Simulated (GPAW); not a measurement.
## MgTe: what the settings do to the optical spectrum

Settings are changed, step by step, from a base run on MgTe.

Calculated with GPAW 26.7.0; DFT, PBE, plane-wave PAW (GPAW data sets), scalar-relativistic, RPA, optical limit.

### Step 1. Set-up

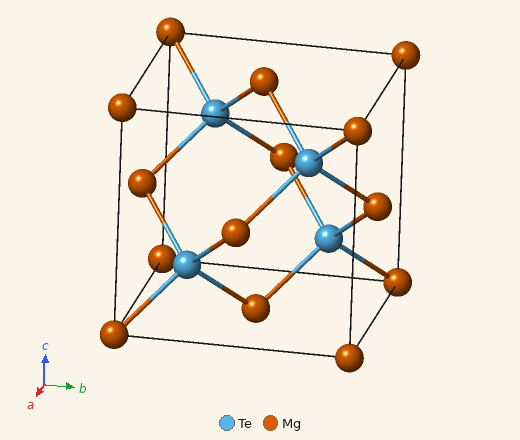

The starting structure, seen slightly off an axis (tellurium blue, magnesium orange). This picture shows the conventional cell, with its axes. Bonds to atoms that aren't drawn are left out. Some periodic images of atoms are drawn too.

As a file:

```xyz
2
Lattice="0.0000 3.2320 3.2320 3.2320 0.0000 3.2320 3.2320 3.2320 0.0000" Properties=species:S:1:pos:R:3 pbc="T T T"
Te    1.6160    1.6160    1.6160
Mg    0.0000    0.0000    0.0000
```

### Step 2. Bands for the response

The response needs many more empty bands than the density does.

This step: DFT, PBE, plane-wave PAW (GPAW data sets), scalar-relativistic, bands at fixed density (GPAW 26.7.0).

Input file nscf.py:

```python
from ase.dft.bandgap import bandgap
from gpaw import GPAW, FermiDirac

calc = GPAW('gs.gpw').fixed_density(kpts={'size': (9, 9, 9), 'gamma': True}, nbands=64, convergence={'bands': 58},
                                    occupations=FermiDirac(0.001), txt='nscf.txt')
print('gap (eV)', bandgap(calc, output=None)[0])
print('direct gap (eV)', bandgap(calc, direct=True, output=None)[0])
print('top band over the Fermi level (eV)', min(calc.get_eigenvalues(kpt=k)[57] for k in range(len(calc.get_ibz_k_points()))) - calc.get_fermi_level())
calc.write('full.gpw', mode='all')
```

Launch:

```
$ OMP_NUM_THREADS=1 python nscf.py
```

Numbers of over 12 decimals in the logs are rounded to 6 here.

Log:

```text
Diagonalizing LCAO Hamiltonian
Converting LCAO to pw mode
convergence criteria:
- Maximum integral of absolute [eigenst]ate change: 4e-08 eV^2 / valence electron
maximum number of iterations: 150

SCF iterations
|iter     |      energy | eigst |  dens |
|iter:   1||             | +4.06 |       |
|iter:   2||             | +2.80 |       |
|iter:   3||             | +1.74 |       |
[...]
|iter:  13||             | -6.90 |       |
|iter:  14||             | -7.24 |       |
|iter:  15||             | -7.51c|       |
SCF steps: 15
  __  _  _
 | _ |_)|_||  |
 |__||  | ||/\| - 26.7.0

Versions:
  Python: 3.12.14
  ASE:    3.29.0
  Numpy:  2.5.5
  Scipy:  1.18.1
  Libxc:  7.0.0

Input parameters:
  mode=PW(ecut=500.0),
  convergence={'bands': 58},
  gpts=array([24, 24, 24]),
  kpts=MonkhorstPack(size=(9, 9, 9), gamma=True),
  maxiter=150,
  nbands=64,
  occupations=Occupations(name='fermi-dirac', width=0.001, fixmagmom=False),
  parallel={},
  xc=XC(name='PBE')

--- standard output ---
gap (eV) 2.431784
direct gap (eV) 2.431784
top band over the Fermi level (eV) 37.169640
```

Elapsed: 83 s, on 1 thread of Arm Neoverse V2, shared host; peak memory 0.22 GiB.

Numbers from this step:

| Quantity | Value |
| --- | --- |
| gap on the k-mesh | 2.432 eV |
| direct gap on the mesh | 2.432 eV |

### Step 3. Dielectric function, RPA

Local fields let the induced charge screen the field inside the cell, which as a rule lowers ε, most along directions where the density is uneven.

This step: DFT, PBE, plane-wave PAW (GPAW data sets), scalar-relativistic, RPA, optical limit (GPAW 26.7.0).

Input file df.py:

```python
from gpaw.response.df import DielectricFunction

df = DielectricFunction('full.gpw', frequencies={'type': 'nonlinear', 'domega0': 0.03, 'omega2': 8},
                        ecut=50,
                        eta=0.15,
                        nbands=58,
                        txt='df.txt')
for direction in ['x']:
    df.get_dielectric_function(xc='RPA', direction=direction, filename=f'df_{direction}.csv')
```

Launch:

```
$ OMP_NUM_THREADS=1 python df.py
```

Log:

```text
Using integrator: PointIntegrator
NonLinearFrequencyDescriptor(from 0.000 to 119.164 eV, 555 points)
Nonperiodic BCs:  [False False False]
Using integrator: PointIntegrator
NonLinearFrequencyDescriptor(from 0.000 to 119.164 eV, 555 points)
Nonperiodic BCs:  [False False False]

Calculating chi0 body with:
    Ground state adapter containing:
    Number of spins: 1
    Number of kpoints: 729
    Number of irreducible kpoints: 35
    Number of completely occupied states: 8
    Number of partially occupied states: 8

    Linear response parametrization:
    q_c: [0.0, 0.0, 0.0]
[...]
Calculating chi0 optical extensions with:
    Ground state adapter containing:
    Number of spins: 1
    Number of kpoints: 729
    Number of irreducible kpoints: 35
    Number of completely occupied states: 8
    Number of partially occupied states: 8

    Linear response parametrization:
    Number of frequency points: 555
    Planewave cutoff: 50.0
    Number of bands: 58
    Number of planewaves: 59
    Broadening (eta): 0.15
Integrating chi0 head and wings.

Symmetries of q_c:
    Direct symmetries (Uq -> q): 24
    Indirect symmetries (TUq -> q): 24
In total 48 allowed symmetries.

35 groups of equivalent kpoints. 95.198903% reduction.

Integral kind: spectral function wings
```

The job ended after 9.4 s (1 thread; peak memory 0.29 GiB).

This step gave:

| Quantity | Value |
| --- | --- |
| electronic dielectric constant ε∞, mean over x, y and z (by symmetry where fewer were run) | 4.944 |
| main peak of Im epsilon, first axis | 4.696 eV |

Values under the direct gap are tails of Lorentzian lines. Im ε, E ∥ x against photon energy; read off at these points:

| photon energy (eV) | Im ε, E ∥ x |
| --- | --- |
| 0.0 | 0 |
| 1.0 | 0.0549 |
| 2.0 | 0.194 |
| 3.0 | 1.57 |
| 4.0 | 4.91 |
| 4.7 | 10.00 |
| 5.0 | 8.23 |
| 6.0 | 4.96 |
| 7.0 | 3.87 |
| 8.0 | 2.61 |
| 9.0 | 1.87 |
| 10.0 | 1.15 |
| 11.0 | 0.747 |
| 12.0 | 0.536 |
| 13.0 | 0.430 |

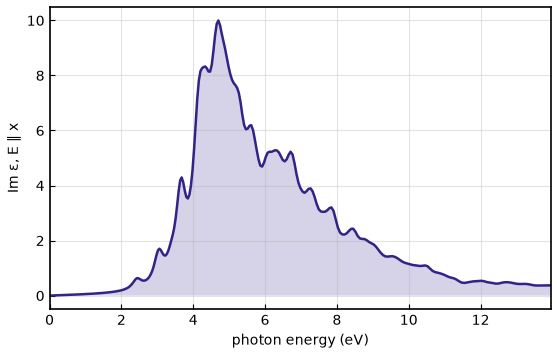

Im ε, E ∥ x against photon energy.

The Im ε, E ∥ x has its highest peak at 4.70 eV. 

### Step 4. Scissors of 0.4 eV

The gap is opened by hand; the transitions move up and the static response falls.

Edit df.py of step 3 so:

```diff
@@ -6,2 +6,3 @@
                         nbands=58,
+                        eshift=0.4,
                         txt='df.txt')
```

Launch:

```
$ OMP_NUM_THREADS=1 python df.py
```

Log:

```text
Using integrator: PointIntegrator
NonLinearFrequencyDescriptor(from 0.000 to 119.164 eV, 555 points)
Nonperiodic BCs:  [False False False]
Using integrator: PointIntegrator
NonLinearFrequencyDescriptor(from 0.000 to 119.164 eV, 555 points)
Nonperiodic BCs:  [False False False]

Calculating chi0 body with:
    Ground state adapter containing:
    Number of spins: 1
    Number of kpoints: 729
    Number of irreducible kpoints: 35
    Number of completely occupied states: 8
    Number of partially occupied states: 8

    Linear response parametrization:
    q_c: [0.0, 0.0, 0.0]
[...]
Calculating chi0 optical extensions with:
    Ground state adapter containing:
    Number of spins: 1
    Number of kpoints: 729
    Number of irreducible kpoints: 35
    Number of completely occupied states: 8
    Number of partially occupied states: 8

    Linear response parametrization:
    Number of frequency points: 555
    Planewave cutoff: 50.0
    Number of bands: 58
    Number of planewaves: 59
    Broadening (eta): 0.15
Integrating chi0 head and wings.

Symmetries of q_c:
    Direct symmetries (Uq -> q): 24
    Indirect symmetries (TUq -> q): 24
In total 48 allowed symmetries.

35 groups of equivalent kpoints. 95.198903% reduction.

Integral kind: spectral function wings
```

Elapsed: 9.4 s, on 1 thread; peak memory 0.29 GiB.

Numbers from this step:

```
electronic dielectric constant ε∞, mean over x, y and z (by symmetry where fewer were run) : 4.679
main peak of Im epsilon, first axis                                                        : 5.096 eV
```

The runs together. The Im ε by photon energy; read off at these points:

| photon energy (eV) | base run | scissors of 0.4 eV |
| --- | --- | --- |
| 0.0 | 0 | 0 |
| 1.0 | 0.0549 | 0.0413 |
| 2.0 | 0.194 | 0.118 |
| 3.0 | 1.57 | 0.552 |
| 4.0 | 4.91 | 3.85 |
| 4.7 | 10.00 | 8.32 |
| 5.0 | 8.23 | 9.36 |
| 6.0 | 4.96 | 6.20 |
| 7.0 | 3.87 | 4.98 |
| 8.0 | 2.61 | 3.08 |
| 9.0 | 1.87 | 2.15 |
| 10.0 | 1.15 | 1.43 |
| 11.0 | 0.747 | 0.987 |
| 12.0 | 0.536 | 0.478 |
| 13.0 | 0.430 | 0.477 |

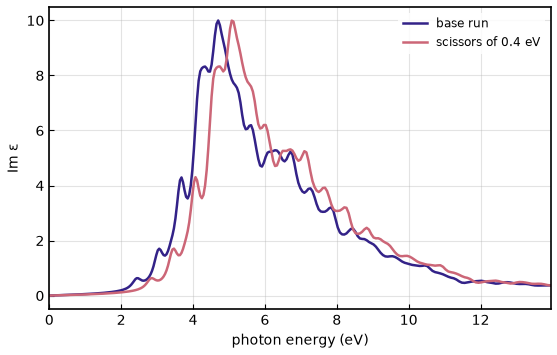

Im ε against photon energy.

ε∞ goes from 4.94 to 4.68 and the main peak goes from 4.70 to 5.10 eV, at about the same cost with the bands' step included (this step alone took 9.4 s, against 9.4 s).

### Step 5. Scissors of 0.8 eV

A scissors shift moves all empty bands up rigidly, as a cheap stand-in for the quasiparticle correction.

Edit df.py of step 4 so:

```diff
@@ -6,3 +6,3 @@
                         nbands=58,
-                        eshift=0.4,
+                        eshift=0.8,
                         txt='df.txt')
```

Launch:

```
$ OMP_NUM_THREADS=1 python df.py
```

Log:

```text
Using integrator: PointIntegrator
NonLinearFrequencyDescriptor(from 0.000 to 119.164 eV, 555 points)
Nonperiodic BCs:  [False False False]
Using integrator: PointIntegrator
NonLinearFrequencyDescriptor(from 0.000 to 119.164 eV, 555 points)
Nonperiodic BCs:  [False False False]

Calculating chi0 body with:
    Ground state adapter containing:
    Number of spins: 1
    Number of kpoints: 729
    Number of irreducible kpoints: 35
    Number of completely occupied states: 8
    Number of partially occupied states: 8

    Linear response parametrization:
    q_c: [0.0, 0.0, 0.0]
[...]
Calculating chi0 optical extensions with:
    Ground state adapter containing:
    Number of spins: 1
    Number of kpoints: 729
    Number of irreducible kpoints: 35
    Number of completely occupied states: 8
    Number of partially occupied states: 8

    Linear response parametrization:
    Number of frequency points: 555
    Planewave cutoff: 50.0
    Number of bands: 58
    Number of planewaves: 59
    Broadening (eta): 0.15
Integrating chi0 head and wings.

Symmetries of q_c:
    Direct symmetries (Uq -> q): 24
    Indirect symmetries (TUq -> q): 24
In total 48 allowed symmetries.

35 groups of equivalent kpoints. 95.198903% reduction.

Integral kind: spectral function wings
```

Elapsed: 9.4 s, on 1 thread; peak memory 0.3 GiB.

Numbers from this step:

```
electronic dielectric constant ε∞, mean over x, y and z (by symmetry where fewer were run) : 4.452
main peak of Im epsilon, first axis                                                        : 5.496 eV
```

The runs together. The Im ε by photon energy; read off at these points:

| photon energy (eV) | base run | scissors of 0.8 eV |
| --- | --- | --- |
| 0.0 | 0 | 0 |
| 1.0 | 0.0549 | 0.0321 |
| 2.0 | 0.194 | 0.0838 |
| 3.0 | 1.57 | 0.316 |
| 4.0 | 4.91 | 1.48 |
| 4.7 | 10.00 | 3.73 |
| 5.0 | 8.23 | 8.15 |
| 5.5 | 6.06 | 10.00 |
| 6.0 | 4.96 | 7.64 |
| 7.0 | 3.87 | 5.28 |
| 8.0 | 2.61 | 3.91 |
| 9.0 | 1.87 | 2.26 |
| 10.0 | 1.15 | 1.62 |
| 11.0 | 0.747 | 1.12 |
| 12.0 | 0.536 | 0.662 |
| 13.0 | 0.430 | 0.495 |

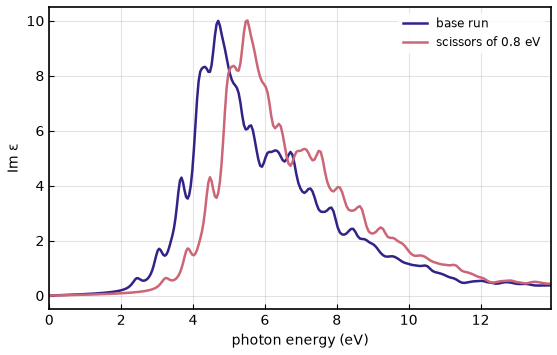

Im ε, plotted against photon energy.

ε∞ goes from 4.94 to 4.45 and the main peak goes from 4.70 to 5.50 eV, at about the same cost with the bands' step included (this step alone took 9.4 s, against 9.4 s).

### Step 6. Scissors of 1.2 eV

Edit df.py of step 5 so:

```diff
@@ -6,3 +6,3 @@
                         nbands=58,
-                        eshift=0.8,
+                        eshift=1.2,
                         txt='df.txt')
```

Launch:

```
$ OMP_NUM_THREADS=1 python df.py
```

Log:

```text
Using integrator: PointIntegrator
NonLinearFrequencyDescriptor(from 0.000 to 119.164 eV, 555 points)
Nonperiodic BCs:  [False False False]
Using integrator: PointIntegrator
NonLinearFrequencyDescriptor(from 0.000 to 119.164 eV, 555 points)
Nonperiodic BCs:  [False False False]

Calculating chi0 body with:
    Ground state adapter containing:
    Number of spins: 1
    Number of kpoints: 729
    Number of irreducible kpoints: 35
    Number of completely occupied states: 8
    Number of partially occupied states: 8

    Linear response parametrization:
    q_c: [0.0, 0.0, 0.0]
[...]
Calculating chi0 optical extensions with:
    Ground state adapter containing:
    Number of spins: 1
    Number of kpoints: 729
    Number of irreducible kpoints: 35
    Number of completely occupied states: 8
    Number of partially occupied states: 8

    Linear response parametrization:
    Number of frequency points: 555
    Planewave cutoff: 50.0
    Number of bands: 58
    Number of planewaves: 59
    Broadening (eta): 0.15
Integrating chi0 head and wings.

Symmetries of q_c:
    Direct symmetries (Uq -> q): 24
    Indirect symmetries (TUq -> q): 24
In total 48 allowed symmetries.

35 groups of equivalent kpoints. 95.198903% reduction.

Integral kind: spectral function wings
```

Run time: 9.7 s. Hardware: 1 thread; peak memory 0.3 GiB.

Read-outs, printed or worked out from the files:

```
electronic dielectric constant ε∞, mean over x, y and z (by symmetry where fewer were run) : 4.254
main peak of Im epsilon, first axis                                                        : 5.896 eV
```

The runs together. Im ε against photon energy; read off at these points:

| photon energy (eV) | base run | scissors of 1.2 eV |
| --- | --- | --- |
| 0.0 | 0 | 0 |
| 1.0 | 0.0549 | 0.0256 |
| 2.0 | 0.194 | 0.0634 |
| 3.0 | 1.57 | 0.158 |
| 4.0 | 4.91 | 0.748 |
| 4.7 | 10.00 | 2.73 |
| 5.0 | 8.23 | 3.67 |
| 6.0 | 4.96 | 9.55 |
| 7.0 | 3.87 | 5.13 |
| 8.0 | 2.61 | 5.01 |
| 9.0 | 1.87 | 3.24 |
| 10.0 | 1.15 | 2.09 |
| 11.0 | 0.747 | 1.30 |
| 12.0 | 0.536 | 0.865 |
| 13.0 | 0.430 | 0.534 |

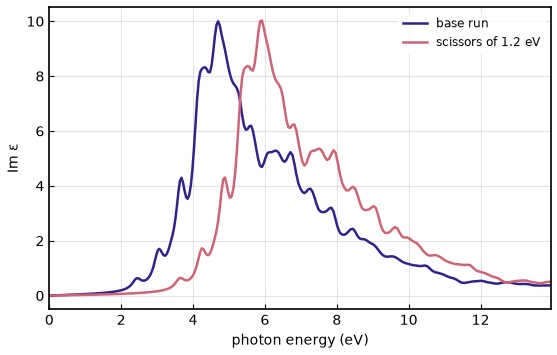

Im ε against photon energy.

ε∞ goes from 4.94 to 4.25 and the main peak goes from 4.70 to 5.90 eV, at about the same cost with the bands' step included (this step alone took 9.7 s, against 9.4 s).

### Step 7. Scissors of 1.6 eV

Edit df.py of step 6 so:

```diff
@@ -6,3 +6,3 @@
                         nbands=58,
-                        eshift=1.2,
+                        eshift=1.6,
                         txt='df.txt')
```

Launch:

```
$ OMP_NUM_THREADS=1 python df.py
```

Log:

```text
Using integrator: PointIntegrator
NonLinearFrequencyDescriptor(from 0.000 to 119.164 eV, 555 points)
Nonperiodic BCs:  [False False False]
Using integrator: PointIntegrator
NonLinearFrequencyDescriptor(from 0.000 to 119.164 eV, 555 points)
Nonperiodic BCs:  [False False False]

Calculating chi0 body with:
    Ground state adapter containing:
    Number of spins: 1
    Number of kpoints: 729
    Number of irreducible kpoints: 35
    Number of completely occupied states: 8
    Number of partially occupied states: 8

    Linear response parametrization:
    q_c: [0.0, 0.0, 0.0]
[...]
Calculating chi0 optical extensions with:
    Ground state adapter containing:
    Number of spins: 1
    Number of kpoints: 729
    Number of irreducible kpoints: 35
    Number of completely occupied states: 8
    Number of partially occupied states: 8

    Linear response parametrization:
    Number of frequency points: 555
    Planewave cutoff: 50.0
    Number of bands: 58
    Number of planewaves: 59
    Broadening (eta): 0.15
Integrating chi0 head and wings.

Symmetries of q_c:
    Direct symmetries (Uq -> q): 24
    Indirect symmetries (TUq -> q): 24
In total 48 allowed symmetries.

35 groups of equivalent kpoints. 95.198903% reduction.

Integral kind: spectral function wings
```

The job ended after 9.5 s (1 thread; peak memory 0.3 GiB).

This step gave:

| Quantity | Value |
| --- | --- |
| electronic dielectric constant ε∞, mean over x, y and z (by symmetry where fewer were run) | 4.079 |
| main peak of Im epsilon, first axis | 6.299 eV |

The runs together. Table of Im ε by photon energy; read off at these points:

| photon energy (eV) | base run | scissors of 1.6 eV |
| --- | --- | --- |
| 0.0 | 0 | 0 |
| 1.0 | 0.0549 | 0.0209 |
| 2.0 | 0.194 | 0.0497 |
| 3.0 | 1.57 | 0.108 |
| 4.0 | 4.91 | 0.610 |
| 4.7 | 10.00 | 1.67 |
| 5.0 | 8.23 | 2.08 |
| 6.0 | 4.96 | 8.27 |
| 6.3 | 5.28 | 10.0 |
| 7.0 | 3.87 | 6.42 |
| 8.0 | 2.61 | 5.24 |
| 9.0 | 1.87 | 3.59 |
| 10.0 | 1.15 | 2.49 |
| 11.0 | 0.747 | 1.48 |
| 12.0 | 0.536 | 1.13 |
| 13.0 | 0.430 | 0.545 |

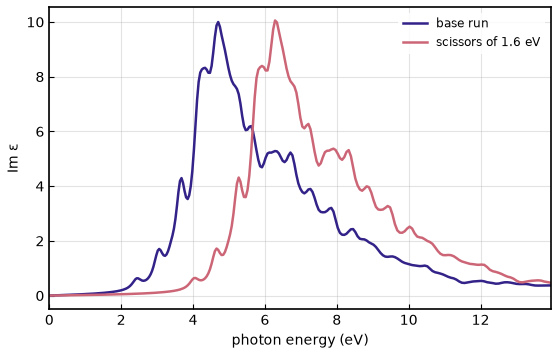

Im ε against photon energy.

ε∞ goes from 4.94 to 4.08 and the main peak goes from 4.70 to 6.30 eV, at about the same cost with the bands' step included (this step alone took 9.5 s, against 9.4 s).

### Step 8. Scissors of 2 eV

Edit df.py of step 7 so:

```diff
@@ -6,3 +6,3 @@
                         nbands=58,
-                        eshift=1.6,
+                        eshift=2.0,
                         txt='df.txt')
```

Launch:

```
$ OMP_NUM_THREADS=1 python df.py
```

Log:

```text
Using integrator: PointIntegrator
NonLinearFrequencyDescriptor(from 0.000 to 119.164 eV, 555 points)
Nonperiodic BCs:  [False False False]
Using integrator: PointIntegrator
NonLinearFrequencyDescriptor(from 0.000 to 119.164 eV, 555 points)
Nonperiodic BCs:  [False False False]

Calculating chi0 body with:
    Ground state adapter containing:
    Number of spins: 1
    Number of kpoints: 729
    Number of irreducible kpoints: 35
    Number of completely occupied states: 8
    Number of partially occupied states: 8

    Linear response parametrization:
    q_c: [0.0, 0.0, 0.0]
[...]
Calculating chi0 optical extensions with:
    Ground state adapter containing:
    Number of spins: 1
    Number of kpoints: 729
    Number of irreducible kpoints: 35
    Number of completely occupied states: 8
    Number of partially occupied states: 8

    Linear response parametrization:
    Number of frequency points: 555
    Planewave cutoff: 50.0
    Number of bands: 58
    Number of planewaves: 59
    Broadening (eta): 0.15
Integrating chi0 head and wings.

Symmetries of q_c:
    Direct symmetries (Uq -> q): 24
    Indirect symmetries (TUq -> q): 24
In total 48 allowed symmetries.

35 groups of equivalent kpoints. 95.198903% reduction.

Integral kind: spectral function wings
```

The job ended after 9.3 s (1 thread; peak memory 0.29 GiB).

Read-outs, printed or worked out from the files:

- electronic dielectric constant ε∞, mean over x, y and z (by symmetry where fewer were run): 3.924
- main peak of Im epsilon, first axis: 6.696 eV

The runs together. The Im ε by photon energy; read off at these points:

| photon energy (eV) | base run | scissors of 2 eV |
| --- | --- | --- |
| 0.0 | 0 | 0 |
| 1.0 | 0.0549 | 0.0173 |
| 2.0 | 0.194 | 0.0401 |
| 3.0 | 1.57 | 0.0807 |
| 4.0 | 4.91 | 0.213 |
| 4.7 | 10.00 | 0.596 |
| 5.0 | 8.23 | 1.59 |
| 6.0 | 4.96 | 4.97 |
| 6.7 | 5.21 | 10.0 |
| 7.0 | 3.87 | 8.33 |
| 8.0 | 2.61 | 5.03 |
| 9.0 | 1.87 | 4.00 |
| 10.0 | 1.15 | 2.72 |
| 11.0 | 0.747 | 1.95 |
| 12.0 | 0.536 | 1.21 |
| 13.0 | 0.430 | 0.789 |

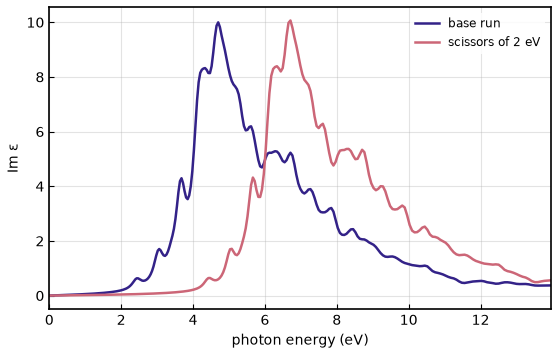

Im ε against photon energy.

ε∞ goes from 4.94 to 3.92 and the main peak goes from 4.70 to 6.70 eV, at about the same cost with the bands' step included (this step alone took 9.3 s, against 9.4 s).

### Step 9. Runs side by side

Times include the step that made the bands; memory is that of the last step alone.

Times are for 1 thread of Arm Neoverse V2, shared host. The runs compared:

| no. | run | electronic dielectric constant ε∞, mean over x, y and z (by symmetry where fewer were run) | main peak of Im epsilon, first axis (eV) | time | memory (GiB) |
| --- | --- | --- | --- | --- | --- |
| 1 | dielectric function, RPA | 4.944 | 4.696 | 93 s | 0.29 |
| 2 | scissors of 0.4 eV | 4.679 | 5.096 | 93 s | 0.29 |
| 3 | scissors of 0.8 eV | 4.452 | 5.496 | 93 s | 0.3 |
| 4 | scissors of 1.2 eV | 4.254 | 5.896 | 93 s | 0.3 |
| 5 | scissors of 1.6 eV | 4.079 | 6.299 | 93 s | 0.3 |
| 6 | scissors of 2 eV | 3.924 | 6.696 | 93 s | 0.29 |

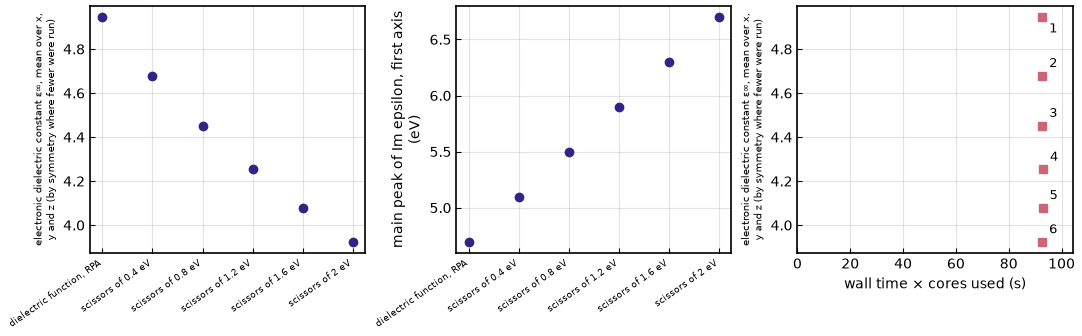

The series as plots; the last panel sets the first result against cost, with the runs numbered as in the table.

### Step 10. Results

| Item | Value |
| --- | --- |
| electronic dielectric constant ε∞, mean over x, y and z (by symmetry where fewer were run) (RPA) | 4.94 |
| main peak of Im epsilon, first axis | 4.70 eV |

ε∞ moves most in “scissors of 2 eV” (-21 %), “scissors of 1.6 eV” (-17 %) and “scissors of 1.2 eV” (-14 %). On the mesh the gap is 2.43 eV and the least direct gap 2.43 eV. Across the runs of step 9 the electronic dielectric constant ε∞, mean over x, y and z (by symmetry where fewer were run) runs from 3.92 (scissors of 2 eV) to 4.94 (dielectric function, RPA). Excitons and phonon-assisted transitions are missing; PBE gaps are as a rule too small, which pulls the onset down and ε∞ up. Spin-orbit coupling is left out although heavy atoms are present. The sum runs over mesh points, so small or evenly spaced maxima can still be ripples of the mesh.

[Machine, clock and banner lines and Python warnings are left out of the logs.]

[Logs are printed without paths, hosts, clocks, repeated set-up lines and the standing remarks that a program may print on its own settings, such as how far it seeks lower states.]

[Hosts, paths, dates, database ids (printed as entryN), source tags and the programs' standing remarks are cut or masked in the printed files.]
